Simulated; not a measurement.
```xyz
4
Lattice="2.6638 0.0000 0.0000 -1.3319 2.3069 0.0000 0.0000 0.0000 3.7464" Properties=species:S:1:pos:R:3 pbc="T T T"
B     1.3319    0.7690    0.0326
B     0.0000    1.5380    1.9058
N     1.3319    0.7690    2.3426
N     0.0000    1.5380    0.4694
```

Space group P6₃mc; a structure from a database of computed crystals, not necessarily the ambient phase; changed on purpose from its base cell (shift of B1 along [0 0 1], its symmetry partners moved alike: +0.037 A in the relaxed cell; c/a of the conventional cell at fixed volume 1.4064); not relaxed (largest force 0.5 eV/Å); computed pressure about 12 GPa in this cell.

The calculation used an electronic-structure code, DFT LDA, scalar-relativistic, plane waves, PAW.

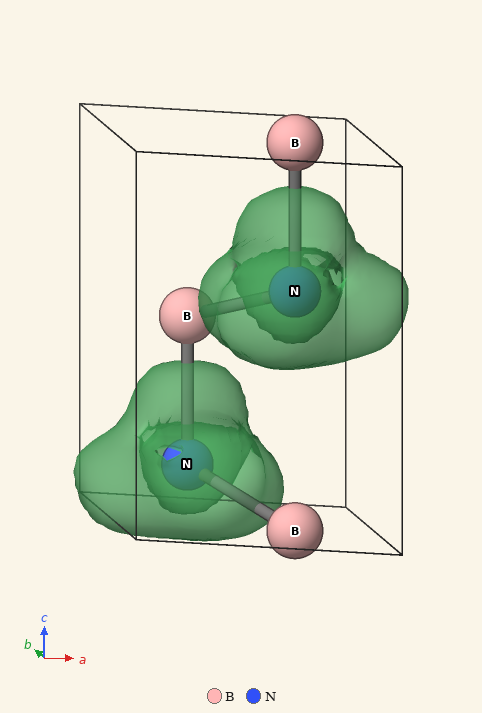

BN. Isosurface of the ELF at 0.7 (green), seen slightly off an axis. Core shells and regions of very low density are left out. Sticks mark near contacts.

In a PAW calculation such maps are meaningful between the atoms, not at the nuclei.

What do the ELF domains correspond to?

The ELF exceeds this value in two regions on N in which the atom's valence shell and bonds are merged, counted in one cell of 4 atoms. Any copies at cell faces, edges or corners count once. Along the contacts the grid gives the following. B–N (1.44 Å): the ELF peaks at about 0.95 between the atoms; a polar covalent bond. B–N (1.60 Å): the ELF peaks at about 0.90 between the atoms; a shared but strongly polarised pair.

Does the calculation give a band gap?

It is gapped, with a Kohn–Sham gap of 5.0 eV on the k-point mesh (the band edges may lie off the mesh, which would make the gap smaller).

The LDA single point behind this (4 atoms in its input) took 6.4 s on one thread of Arm Neoverse N1, with a peak memory of 0.3 GiB. Command: `dft run input.yaml --threads 1 --pin off --max-ram 2048MiB --backend cpu --events-out ev --progress --plain --runs-dir out`. The host was shared, so the time is rough. The program was a development build.
